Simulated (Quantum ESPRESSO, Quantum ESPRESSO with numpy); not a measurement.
## CdSe: Seebeck coefficient, 300 K against p-type doping, fitted and tested on a withheld row

System: CdSe, 1 Cd and 1 Se in the cell, space group F-43m. Cell as run: a = 4.253, b = 4.253, c = 4.253 Å, angles 60.0, 60.0, 60.0°, 2 atoms. From the study “Carriers in CdSe”.

Method: DFT LDA, scalar-relativistic, plane waves, GBRV ultrasoft pseudopotentials (Quantum ESPRESSO 7.5). Settings shared by all rows: cutoff 40 Ry, Gaussian occupations. The valence top is 3-fold degenerate, so holes have several branches whose masses depend on direction. Spin–orbit coupling, left out here, would split a branch off, which lowers the hole density of states and the p-type Seebeck coefficient. Semilocal functionals usually give gaps that are too small, and light masses that are too light along with them. Spin–orbit coupling is left out, which can shift and split bands of the heavier elements.

Mean of the diagonal.

Computed values, one withheld:

```csv
p-type doping (cm⁻³),"Seebeck coefficient, 300 K (μV/K)"
1.000e17,752.2
1.000e18,580.7
3.000e18,486.4
1.000e19,?
3.000e19,290.3
1.000e20,191.7
3.000e20,111.8
1.000e21,54.7
```

**Question.** Choose a law, fit it, and give the withheld Seebeck coefficient, 300 K (p-type doping = 1.000e19 cm⁻³).

**Law.** For a non-degenerate semiconductor the Seebeck coefficient moves by (k/e) ln 10 = 198 μV/K for each decade of carriers, a straight line in log10 n. Only rows with |S| over 200 μV/K (a picked bound, near the onset of degeneracy) and past any maximum of |S| are used. In symbols, S = c0 + c1 log10 n, with Seebeck coefficient, 300 K in μV/K.

**Fit.** Least squares on 4 rows: the means are 18.2385 for log10 n and 527.4 for the value; the sums about the means are Sxx = 3.18153 and Sxy = -594.554. So c1 = Sxy/Sxx = -186.877 and c0 = 527.4 − c1 × 18.2385 = 3935.75.

```csv
p-type doping (cm⁻³),log10 n,computed,fit,computed − fit
1.000e17,17,752.2,758.84,-6.64
1.000e18,18,580.7,571.96,8.74
3.000e18,18.477,486.4,482.82,3.58
3.000e19,19.477,290.3,295.95,-5.65
```

The slope is -187 μV/K a decade, 94 % of the non-degenerate 198.

**Prediction.** At p-type doping = 1.000e19 cm⁻³, log10 n = 19, so the law predicts 385.09 μV/K. The computed value is 383.3 μV/K, 1.79 below the prediction (0.5 % of it). The row lies between fitted rows, so this is an interpolation. The miss is smaller than the rms residual of the fit, 6.42.

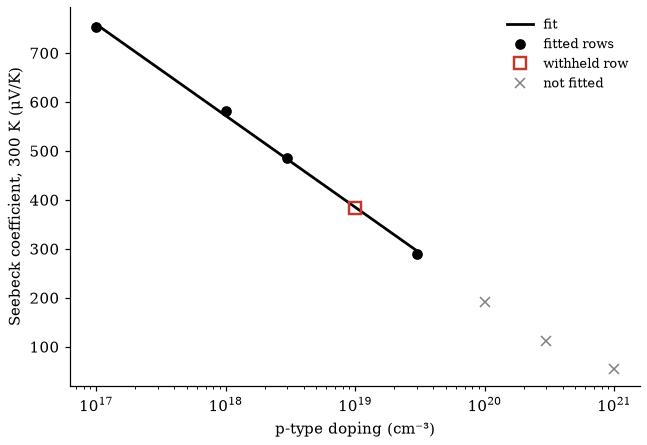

The rows, the fitted law and the withheld row.

Wall times in the study that this comes from, which may hold more runs than are used here (Quantum ESPRESSO's pw.x, LDA, CdSe, 2 atoms, cutoff 40 Ry), all on 4 MPI ranks of Arm Neoverse V1, shared host:

| run | k-mesh | dense mesh | runs | wall time |
| --- | --- | --- | --- | --- |
| SCF | 6×6×6 | – | 1 | 3.4 s |
| cell relaxation | 10×10×10 | – | 1 | 45 s |
| SCF | 10×10×10 | – | 1 | 11 s |
| states at fixed density | 20×20×20 | 20×20×20 | 1 | 45 s |
| bands at fixed density | – | – | 2 | 9.5 to 18 s each |

Each time is that of one step. Some steps read the files of earlier runs, which need not all be listed here.

[Launcher and loader lines and one remark on files are left out of these logs.]

[Logs are printed without paths, hosts, clocks, repeated set-up lines and the standing remarks that a program may print on its own settings, such as how far it seeks lower states.]

[Hosts, paths, dates, database ids (printed as entryN), source tags and the programs' standing remarks are cut or masked in the printed files.]
